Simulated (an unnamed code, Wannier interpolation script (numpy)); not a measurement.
## CaCd: Hall response under strain

Aim: follow the Hall conductivities of CaCd as the cell is strained.

Main program and level: unnamed code; PBE, plane waves, spinors with spin–orbit coupling; Wannier interpolation.

## Step 1: The structure

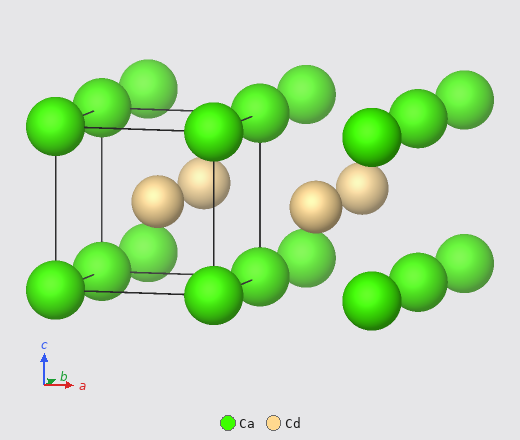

The starting structure, seen slightly off an axis (calcium green, cadmium orange). 2×2×1 cells are drawn. Some periodic images of atoms are drawn too.

The cell is taken from the Materials Project. The cell comes from a database of computed structures and need not be a phase that has been made.

## Step 2: The state with spin–orbit coupling, the unnamed code

A spin Hall current needs spin–orbit coupling here, so the states are spinors from the start. The run fixes the density and the energy scale for the windows of the Wannier step. A path through the zone is solved too, as a test for the model.

Contents of input.yaml:

```yaml
crystal:
  lattice:
    - [3.80926031, 0.0, 0.0]
    - [0.0, 3.80926031, 0.0]
    - [0.0, 0.0, 3.80926031]
  atoms:
    - { symbol: Ca, position: [0.0, 0.0, 0.0] }
    - { symbol: Cd, position: [0.5, 0.5, 0.5] }
kpoints:
  mp_grid: { grid: [6, 6, 6] }
  band_path:
    path:
      - [0.0, 0.0, 0.0]
      - [0.0, 0.5, 0.0]
      - [0.5, 0.5, 0.0]
      - [0.0, 0.0, 0.0]
      - [0.5, 0.5, 0.5]
      - [0.0, 0.5, 0.0]
    npoints: 15
scf:
  occupations: { method: fermi_dirac, width: 0.05 }
  n_extra_bands: 24
  max_iter: 120
hamiltonian:
  xc: pbe
magnetization:
  noncollinear: true
  spin_orbit: true
output:
  write_bands: true
  eigenvalues: true
checkpoint:
  write: ck
```

Command:

```console
$ dft run input.yaml --threads 2 --pin off --max-ram 5120MiB --backend cpu --events-out ev --progress --plain --runs-dir out
```

Numbers of over 12 decimals in the logs are rounded to 6 here.

Output:

```text
scf.n_extra_bands = 24 over 30 filled bands (N_el = 30.0): the run solves 54 bands
Engine: dft, aarch64-unknown-linux-gnu
Pseudopotentials: kind: paw_fr
Pseudopotential: Ca, paw_fr, valence charge 10, recommended cutoff 420 eV (normal), Ca.paw#standard-fr
Pseudopotential: Cd, paw_fr, valence charge 20, recommended cutoff 420 eV (normal), Cd.paw#standard-fr
Functional definition: PBE
[...]
k-point 0: bands = [... 26 lower, 3.2415, 3.2415, 11.0090, 11.0090, 11.0090, 11.0090, 13.5399, 13.5399, ... 20 higher]
  k-point 1: bands = [... 26 lower, 3.5663, 3.5663, 10.3174, 10.3174, 11.0670, 11.0670, 12.6649, 12.6649, ... 20 higher]
  k-point 2: bands = [... 26 lower, 4.5120, 4.5120, 8.3561, 8.3561, 11.1935, 11.1935, 11.9988, 11.9988, ... 20 higher]
  k-point 19: bands = [... 26 lower, 8.7835, 8.7835, 8.9783, 8.9783, 8.9783, 8.9783, 9.5179, 9.5179, ... 20 higher]
[key lines of the parts left out:]
SCF converged after 8 iterations
Magnetization: |M| = 0.0000 μB,  M = (+0.0000, +0.0000, +0.0000) μB
Free energy (F): -10074.746485 eV
Fermi energy:    9.470735 eV
```

Wall time 19 s (2 threads of Arm Neoverse V1, shared host); peak memory 0.48 GiB.

Read from the output:

| Item | Value |
| --- | --- |
| Fermi energy | 9.471 eV |

The run, held to time reversal, converged; its Fermi energy lies at 9.47 eV on this program's zero.

## Step 3: Wannier functions

The dense sums are done on a tight-binding model made from this coarse mesh. The frozen window covers the Fermi energy, where the model has to be best; the outer window reaches high to give the trial orbitals states to project on.

Trial orbitals: Ca 4s, Ca 4p, Ca 3d, Cd 5s, Cd 5p and Cd 4d (36 spinor functions). The windows are counted from the Fermi energy of the run before: outer to 27.2 eV above it, frozen to 3.0 eV.

input.yaml, the sections that differ from step 2:

```yaml
kpoints:
  mp_grid: { grid: [6, 6, 6] }
checkpoint:
  read: ck
output:
  wannier:
    kmesh: [4, 4, 4]
    projections:
      - { species: Ca, l: s, shell: 4 }
      - { species: Ca, l: p, shell: 4 }
      - { species: Ca, l: d, shell: 3 }
      - { species: Cd, l: s, shell: 5 }
      - { species: Cd, l: p, shell: 5 }
      - { species: Cd, l: d, shell: 4 }
    seedname: w
    disentanglement: { window: [0.36, 36.69], frozen_window: [0.36, 12.47] }
# crystal, scf, hamiltonian, magnetization: as in step 2
```

Output:

```text
Ca: the file doesn't list 3d, so it is added from the neutral free atom; the dataset's partial waves leave at most 8.5e-3 of an orbital's norm unspanned inside its sphere
Ca: the file doesn't list 4p, so it is added from the neutral free atom; the dataset's partial waves leave at most 1.1e-3 of an orbital's norm unspanned inside its sphere
[...]
k-point 0: bands = [... 26 lower, 3.2416, 3.2416, 11.0090, 11.0090, 11.0090, 11.0090, 13.5399, 13.5399, ... 20 higher]
  k-point 1: bands = [... 26 lower, 3.5663, 3.5663, 10.3174, 10.3174, 11.0669, 11.0669, 12.6649, 12.6649, ... 20 higher]
  k-point 2: bands = [... 26 lower, 4.5120, 4.5120, 8.3561, 8.3561, 11.1934, 11.1934, 11.9988, 11.9988, ... 20 higher]
  k-point 19: bands = [... 26 lower, 8.7835, 8.7835, 8.9783, 8.9783, 8.9783, 8.9783, 9.5179, 9.5179, ... 20 higher]
[key lines of the parts left out:]
SCF converged after 2 iterations
Magnetization: |M| = 0.0000 μB,  M = (+0.0000, +0.0000, +0.0000) μB
Free energy (F): -10074.746485 eV
Fermi energy:    9.470731 eV
```

It took 35 s on 2 threads; peak memory 0.76 GiB.

The run warns that some states missed the solver's threshold; the test on the path below shows whether that reached the model.

The run wrote the overlaps, projections and energies for the next step.

## Step 4: Interpolation on dense meshes

The spin Berry curvature peaks sharply where spin–orbit coupling splits states near the Fermi energy, so the sum is repeated on finer meshes, and a temperature smooths the occupation step.

A script picks the subspace from the projections, lowers the spread by a short descent, and takes spin and orbital operators from the orthonormalised projections. Pairs of states closer than 0.02 eV are damped in the spin and orbital sums (the key broadening serves the optics alone). Meshes are rounded to multiples of the Wannier mesh, and the results are averaged over the point group, which imposes its zeros and equalities. The tops of the windows are set anew from the energies on the Wannier mesh. The key l_leaves_out drops the listed p shells from the orbital operator. 

Contents of berry.in:

```
seed = w
model = projections
fermi_energy = 9.47073
temperature = 100
threads = 2
electrons = 14
meshes = 20 20 20  44 44 44  64 64 64
reduce_mesh = true
outer_window = 0.36 35.69
frozen_window = 0.36 12.47
subspace_iterations = 15
spread_steps = 150
start = atomic
l_leaves_out = 2 5  # p shells of the metals
broadening = 0.1
bands_file = bands.tsv
path = 0 0 0  0 0.5 0  0.5 0.5 0  0 0 0  0.5 0.5 0.5  0 0.5 0
check_window = 1.5
```

Command:

```console
$ python berry.py berry.in
```

Output:

```text
Wannier interpolation of Berry-phase quantities

 bands 88, functions 36, k-points 64 (4 4 4), neighbours 6
 states in the outer window: 60 to 70; frozen: 16 to 22
 subspace: Omega_I = 35.8947 A^2 after 15 iterations; least singular value of the projections 1.14e-01; spread descent 42 steps; share on the trial orbitals 0.9898
 total spread 59.1518 A^2
   n      centre (A)                     spread (A^2)
   1    0.0000    0.0000    0.0000     2.2452
   2    0.0000    0.0000    0.0000     2.2452
   3    0.0000    0.0000    0.0000     2.8806
   4    0.0000    0.0000    0.0000     2.8806
   5    0.0000    0.0000    0.0000     2.8806
   6    0.0000    0.0000    0.0000     2.8806
[...]
sums are averaged over 96 operations of the point group (48 with time reversal)
 Fermi level of the model for 14 electrons at 100 K: 9.4443 eV (-26 meV from the typed one)

 bands on the path within 1.5 eV of the Fermi level: miss against the run's own, r.m.s. 26.4 meV, largest 79 meV (446 levels)
 model ready after 9 s

 anomalous Hall conductivity at the Fermi level (S/cm)
   mesh            T = 0: yz          zx          xy    |  T: yz          zx          xy       seconds   points summed
   20   20   20          0.0         0.0         0.0  |         0.0         0.0         0.0      11.1      8000
   44   44   44          0.0         0.0         0.0  |         0.0         0.0         0.0       5.1      3584
   64   64   64          0.0         0.0         0.0  |         0.0         0.0         0.0      14.4     10560
 mesh 20 20 20: spin Hall z:xy x:yz y:zx     102.2     102.2     102.2; orbital     873.5     873.5     873.5; Nernst   0.000   0.000   0.000
 mesh 44 44 44: spin Hall z:xy x:yz y:zx     132.2     132.2     132.2; orbital     934.7     934.7     934.7; Nernst   0.000   0.000   0.000
 mesh 64 64 64: spin Hall z:xy x:yz y:zx     117.9     117.9     117.9; orbital     919.1     919.1     919.1; Nernst   0.000   0.000   0.000
 largest part removed by the averaging on the shifted mesh 20 20 20 (noise of model and mesh): ahc 0, shc 33, ohc 44

 at the Fermi level, T = 100 K: states below 13.997, density of states 1.301 /eV a cell
[...]
plasma energies xx yy zz (eV):    6.076    6.076    6.076
[...]
spin Hall conductivity ((hbar/e) S/cm); rows current, columns field
   x         0.0        0.0        0.0
             0.0        0.0      117.9
             0.0     -117.9        0.0
   y         0.0        0.0     -117.9
             0.0        0.0        0.0
           117.9        0.0        0.0
   z         0.0      117.9        0.0
          -117.9        0.0        0.0
             0.0        0.0        0.0
 orbital (atom-centred) Hall conductivity ((hbar/e) S/cm); rows current, columns field
   x         0.0        0.0        0.0
             0.0        0.0      919.1
             0.0     -919.1        0.0
   y         0.0        0.0     -919.1
             0.0        0.0        0.0
           919.1        0.0        0.0
   z         0.0      919.1        0.0
          -919.1        0.0        0.0
             0.0        0.0        0.0
[...]
done after 40 s
```

Wall time 41 s (2 threads); peak memory 0.33 GiB.

Counting electrons on the dense mesh moves the Fermi energy by -26 meV from the typed one; the mesh and smearing of the self-consistent run and the miss of the model all enter. All sums of the script use the moved value.

The model follows the run's bands within 1.5 eV of the Fermi energy to 26 meV r.m.s. and 79 meV at worst, inside the 50 and 400 meV that were set as limits.

On the meshes from coarse to fine the spin Hall component z:xy at 100 K reads 102, 132 and 118 (hbar/e) S/cm. The last step changes it by about 12 %, so the sum is not converged.

T = 100 K, mesh [64, 64, 64]. Table of spin Hall conductivity, z:xy = x:yz = y:zx by shift of the Fermi energy, zero at the neutral filling:

| shift of the Fermi energy (eV) | spin Hall conductivity, z:xy = x:yz = y:zx ((hbar/e) S/cm) |
| --- | --- |
| -1.50 | 11.2 |
| -1.25 | 13.8 |
| -1.00 | 19.5 |
| -0.75 | 38.5 |
| -0.50 | 8.6 |
| -0.25 | 37.4 |
| 0.00 | 118 |
| 0.25 | 123 |
| 0.50 | 111 |
| 0.75 | 44.3 |
| 1.00 | -17.3 |
| 1.25 | -55.1 |
| 1.50 | -50.5 |

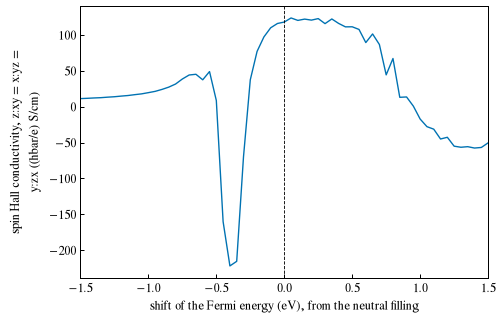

Spin Hall conductivity, z:xy = x:yz = y:zx against shift of the Fermi energy.

## Step 5: Self-consistent run, the unnamed code

The cell is changed (volume strain -0.060, counted from the unstrained cell), and the chain is run anew.

The cell differs from the one that the last finished run ended in (a 3.809 → 3.731 Å, b 3.809 → 3.731 Å, c 3.809 → 3.731 Å).

input.yaml, the sections that differ from step 3:

```yaml
crystal:
  lattice:
    - [3.73149848, 0.0, 0.0]
    - [0.0, 3.73149848, 0.0]
    - [0.0, 0.0, 3.73149848]
  atoms:
    - { symbol: Ca, position: [0.0, 0.0, 0.0] }
    - { symbol: Cd, position: [0.5, 0.5, 0.5] }
kpoints:
  mp_grid: { grid: [6, 6, 6] }
  band_path:
    path:
      - [0.0, 0.0, 0.0]
      - [0.0, 0.5, 0.0]
      - [0.5, 0.5, 0.0]
      - [0.0, 0.0, 0.0]
      - [0.5, 0.5, 0.5]
      - [0.0, 0.5, 0.0]
    npoints: 15
output:
  write_bands: true
  eigenvalues: true
checkpoint:
  write: ck
# scf, hamiltonian, magnetization: as in step 3
```

Command:

```console
$ dft run input.yaml --threads 2 --pin off --max-ram 5120MiB --backend cpu --events-out ev --progress --plain --runs-dir out
```

Output:

```text
[...]
Crystal: 2 atoms, lattice volume = 51.958 Å³
Basis set: ecut = 420 eV, 1021 PW (Γ)
Bands: 54, of which v1, the nominal top of the filled ones, is band 30 counted from 1 (29 counted from 0)
Symmetry: 48 space group operations + 48 with time reversal
[...]
k-points: 20 of 216
Projection manifold: j_resolved (fully-relativistic pseudo-atomic orbitals)
[...]
k-point 0: bands = [... 26 lower, 3.7814, 3.7814, 11.7944, 11.7944, 11.7944, 11.7944, 14.5200, 14.5200, ... 20 higher]
  k-point 1: bands = [... 26 lower, 4.1257, 4.1257, 11.1150, 11.1150, 11.8483, 11.8483, 13.5623, 13.5623, ... 20 higher]
  k-point 2: bands = [... 26 lower, 5.1295, 5.1295, 9.1111, 9.1111, 11.9656, 11.9656, 12.8391, 12.8391, ... 20 higher]
  k-point 19: bands = [... 26 lower, 9.4301, 9.4301, 9.6369, 9.6369, 9.6369, 9.6369, 10.4827, 10.4827, ... 20 higher]
[key lines of the parts left out:]
SCF converged after 8 iterations
Magnetization: |M| = 0.0000 μB,  M = (+0.0000, +0.0000, +0.0000) μB
Free energy (F): -10074.696411 eV
Fermi energy:    10.219153 eV
```

The job ended after 19 s (2 threads; peak memory 0.48 GiB; 37 s of CPU time).

Read from the output:

| Quantity | Value |
| --- | --- |
| Fermi energy | 10.22 eV |

The run, held to time reversal, converged; its Fermi energy lies at 10.22 eV on this program's zero.

## Step 6: Overlaps and projections

The Wannier step is made anew for this run.

Trial orbitals: Ca 4s, Ca 4p, Ca 3d, Cd 5s, Cd 5p and Cd 4d (36 spinor functions). The windows are counted from the Fermi energy of the run before: outer to 28.4 eV above it, frozen to 3.0 eV.

input.yaml, the sections that differ from step 5:

```yaml
kpoints:
  mp_grid: { grid: [6, 6, 6] }
checkpoint:
  read: ck
output:
  wannier:
    kmesh: [4, 4, 4]
    projections:
      - { species: Ca, l: s, shell: 4 }
      - { species: Ca, l: p, shell: 4 }
      - { species: Ca, l: d, shell: 3 }
      - { species: Cd, l: s, shell: 5 }
      - { species: Cd, l: p, shell: 5 }
      - { species: Cd, l: d, shell: 4 }
    seedname: w
    disentanglement: { window: [1.03, 38.58], frozen_window: [1.03, 13.22] }
# crystal, scf, hamiltonian, magnetization: as in step 5
```

Output:

```text
[...]
Crystal: 2 atoms, lattice volume = 51.958 Å³
Basis set: ecut = 420 eV, 1021 PW (Γ)
Bands: 54, of which v1, the nominal top of the filled ones, is band 30 counted from 1 (29 counted from 0)
Symmetry: 48 space group operations + 48 with time reversal
[...]
k-points: 20 of 216
Projection manifold: j_resolved (fully-relativistic pseudo-atomic orbitals)
[...]
k-point 0: bands = [... 26 lower, 3.7814, 3.7814, 11.7943, 11.7943, 11.7943, 11.7943, 14.5200, 14.5200, ... 20 higher]
  k-point 1: bands = [... 26 lower, 4.1258, 4.1258, 11.1149, 11.1149, 11.8481, 11.8481, 13.5622, 13.5622, ... 20 higher]
  k-point 2: bands = [... 26 lower, 5.1295, 5.1295, 9.1110, 9.1110, 11.9654, 11.9654, 12.8390, 12.8390, ... 20 higher]
  k-point 19: bands = [... 26 lower, 9.4301, 9.4301, 9.6369, 9.6369, 9.6369, 9.6369, 10.4827, 10.4827, ... 20 higher]
[key lines of the parts left out:]
SCF converged after 3 iterations
Magnetization: |M| = 0.0000 μB,  M = (+0.0000, +0.0000, +0.0000) μB
Free energy (F): -10074.696411 eV
Fermi energy:    10.219134 eV
```

Wall time 35 s (2 threads); peak memory 0.74 GiB; 67 s of CPU time.

The run warns that some states missed the solver's threshold; the test on the path below shows whether that reached the model.

The run wrote the overlaps, projections and energies for the next step.

## Step 7: Interpolation on dense meshes

The script again builds its own model from the overlaps and sums it.

Contents of berry.in:

```
seed = w
model = projections
fermi_energy = 10.21915
temperature = 100
threads = 2
electrons = 14
meshes = 20 20 20  44 44 44  68 68 68
reduce_mesh = true
outer_window = 1.03 37.75
frozen_window = 1.03 13.22
subspace_iterations = 15
spread_steps = 150
start = atomic
l_leaves_out = 2 5  # p shells of the metals
broadening = 0.1
bands_file = bands.tsv
path = 0 0 0  0 0.5 0  0.5 0.5 0  0 0 0  0.5 0.5 0.5  0 0.5 0
check_window = 1.5
```

Command:

```console
$ python berry.py berry.in
```

Output:

```text
Wannier interpolation of Berry-phase quantities

 bands 88, functions 36, k-points 64 (4 4 4), neighbours 6
 states in the outer window: 60 to 70; frozen: 16 to 20
 subspace: Omega_I = 34.8610 A^2 after 15 iterations; least singular value of the projections 1.04e-01; spread descent 31 steps; share on the trial orbitals 0.9889
 total spread 57.2422 A^2
   n      centre (A)                     spread (A^2)
   1    0.0000    0.0000    0.0000     2.1784
   2    0.0000    0.0000    0.0000     2.1784
   3    0.0000    0.0000    0.0000     2.7958
   4    0.0000    0.0000    0.0000     2.7958
   5    0.0000    0.0000    0.0000     2.7959
   6    0.0000    0.0000    0.0000     2.7959
[...]
sums are averaged over 96 operations of the point group (48 with time reversal)
 Fermi level of the model for 14 electrons at 100 K: 10.1925 eV (-27 meV from the typed one)

 bands on the path within 1.5 eV of the Fermi level: miss against the run's own, r.m.s. 35.1 meV, largest 100 meV (412 levels)
 model ready after 9 s

 anomalous Hall conductivity at the Fermi level (S/cm)
   mesh            T = 0: yz          zx          xy    |  T: yz          zx          xy       seconds   points summed
   20   20   20          0.0         0.0         0.0  |         0.0         0.0         0.0      11.1      8000
   44   44   44          0.0         0.0         0.0  |         0.0         0.0         0.0       5.2      3584
   68   68   68          0.0         0.0         0.0  |         0.0         0.0         0.0      14.7     10560
 mesh 20 20 20: spin Hall z:xy x:yz y:zx      69.5      69.5      69.5; orbital     896.7     896.7     896.7; Nernst   0.000   0.000   0.000
 mesh 44 44 44: spin Hall z:xy x:yz y:zx      98.7      98.7      98.7; orbital     991.8     991.8     991.8; Nernst   0.000   0.000   0.000
 mesh 68 68 68: spin Hall z:xy x:yz y:zx      89.0      89.0      89.0; orbital     975.6     975.6     975.6; Nernst   0.000   0.000   0.000
 largest part removed by the averaging on the shifted mesh 20 20 20 (noise of model and mesh): ahc 0, shc 19, ohc 35

 at the Fermi level, T = 100 K: states below 14.001, density of states 1.186 /eV a cell
[...]
plasma energies xx yy zz (eV):    5.945    5.945    5.945
[...]
spin Hall conductivity ((hbar/e) S/cm); rows current, columns field
   x         0.0        0.0        0.0
             0.0        0.0       89.0
             0.0      -89.0        0.0
   y         0.0        0.0      -89.0
             0.0        0.0        0.0
            89.0        0.0        0.0
   z         0.0       89.0        0.0
           -89.0        0.0        0.0
             0.0        0.0        0.0
 orbital (atom-centred) Hall conductivity ((hbar/e) S/cm); rows current, columns field
   x         0.0        0.0        0.0
             0.0        0.0      975.6
             0.0     -975.6        0.0
   y         0.0        0.0     -975.6
             0.0        0.0        0.0
           975.6        0.0        0.0
   z         0.0      975.6        0.0
          -975.6        0.0        0.0
             0.0        0.0        0.0
[...]
done after 40 s
```

The job ended after 40 s (2 threads; peak memory 0.33 GiB).

Counting electrons on the dense mesh moves the Fermi energy by -27 meV from the typed one; the mesh and smearing of the self-consistent run and the miss of the model all enter. All sums of the script use the moved value.

The model follows the run's bands within 1.5 eV of the Fermi energy to 35 meV r.m.s. and 100 meV at worst, inside the 50 and 400 meV that were set as limits.

On the meshes from coarse to fine the spin Hall component z:xy at 100 K reads 70, 99 and 89 (hbar/e) S/cm. The last step changes it by about 11 %, so the sum is not converged.

(Continued in part 2 of 2.)

[Logs and program files are shortened in this print: banners, set-up blocks, solver, clock and traceback lines can be left out without a mark of their own.]

[Logs are printed without paths, hosts, clocks, repeated set-up lines and the standing remarks that a program may print on its own settings, such as how far it seeks lower states.]

[Hosts, paths, dates, database ids (printed as entryN), source tags and the programs' standing remarks are cut or masked in the printed files.]

[Where a cell is said to come from a database of computed structures, the database is the Materials Project.]

[Lattice constants of own cells that a recipe calls measured were typed without a cited source.]
